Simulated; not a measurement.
# Formation energy of Ge_Zn in ZnS

Ge on a Zn site (Ge_Zn) in ZnS (F4̄3m), in a supercell of 54 atoms, by r²SCAN. Formation energies are given with chemical potentials of the pure elements. For Zn that is the Zn-rich limit. Other conditions shift all charge states alike, by an amount that depends on the compounds of Ge too. The solid line is the lowest formation energy, dotted lines continue each charge state, and the slope is the charge.

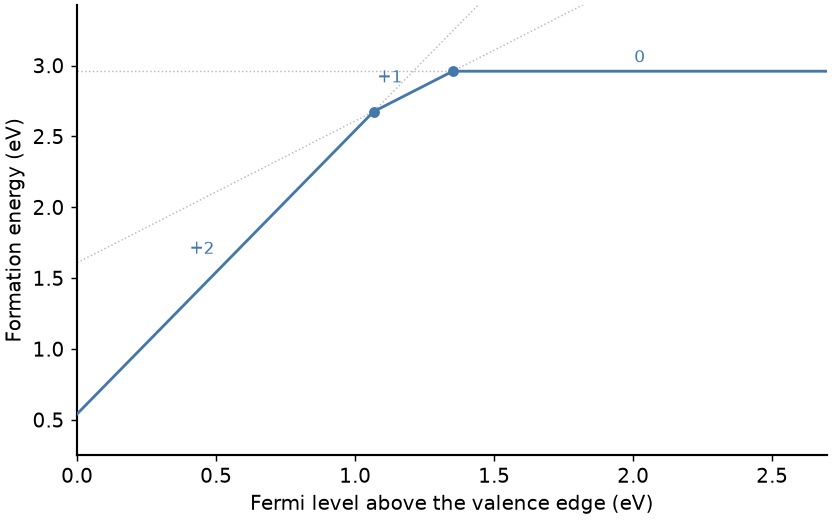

As the Fermi level rises through the gap, the lowest state goes +2 → +1 → 0. The transition levels are ε(+2/+1) = 1.07 eV and ε(+1/0) = 1.35 eV, counted from the valence edge.

| charge state | formation energy at the valence edge (eV) | at the conduction edge (eV) |
| --- | --- | --- |
| +2 | 0.54 | 5.93 |
| +1 | 1.61 | 4.30 |
| 0 | 2.96 | 2.96 |

Charge states from +2 to −1 were run. In charge state −1 carriers would sit in a band of the host, so it is left out. The corrections for finite cell size reach 0.89 eV. The gap is 2.70 eV in r²SCAN, as a rule still less than the measured one. The chemical potential of Ge is that of the pure element; where a compound with the host's elements holds it more firmly, the true limit is lower, which raises all these energies alike and leaves the levels alone.

Unless a measurement is named, the values are calculated.

Measured cost of this study's runs, whether or not they are used above, all on 4 threads of Arm Neoverse V2, shared host:

| run | level | formula | atoms | charge | k-mesh | cutoff | runs | wall time |
| --- | --- | --- | --- | --- | --- | --- | --- | --- |
| relaxation of atoms | r2SCAN, spin-polarised | Zn26GeS27 | 54 | -1 | 1×1×1 | 500 eV | 1 | 10 min |
| relaxation of atoms | r2SCAN | Zn26GeS27 | 54 | 0 | 1×1×1 | 500 eV | 1 | 3.1 min |
| relaxation of atoms | r2SCAN, spin-polarised | Zn26GeS27 | 54 | +1 | 1×1×1 | 500 eV | 1 | 5.9 min |
| relaxation of atoms | r2SCAN | Zn26GeS27 | 54 | +2 | 1×1×1 | 500 eV | 1 | 2.7 min |
| relaxation of atoms and bands | r2SCAN | ZnS | 2 | 0 | 3×3×3 | 500 eV | 1 | 2.4 s |
| SCF and fields at the nuclei, from a saved state | r2SCAN, spin-polarised | Zn26GeS27 | 54 | -1 | 2×2×2 | 500 eV | 1 | 6.8 min |
| SCF, from a saved state | r2SCAN | Zn26GeS27 | 54 | 0 | 2×2×2 | 500 eV | 4 | 2.4 to 3.2 min each |
| SCF and fields at the nuclei, from a saved state | r2SCAN, spin-polarised | Zn26GeS27 | 54 | +1 | 2×2×2 | 500 eV | 1 | 7 min |
| SCF, from a saved state | r2SCAN | Zn26GeS27 | 54 | +2 | 2×2×2 | 500 eV | 1 | 2.6 min |
| SCF and bands | r2SCAN | ZnS | 2 | 0 | 6×6×6 | 500 eV | 1 | 2.5 s |
| place-levels (post-processing) | r2SCAN | Zn26GeS27 | 54 | 0 | – | – | 1 | 0.38 s |

Each time is that of one step. Some steps read the files of earlier runs, which need not all be listed here.
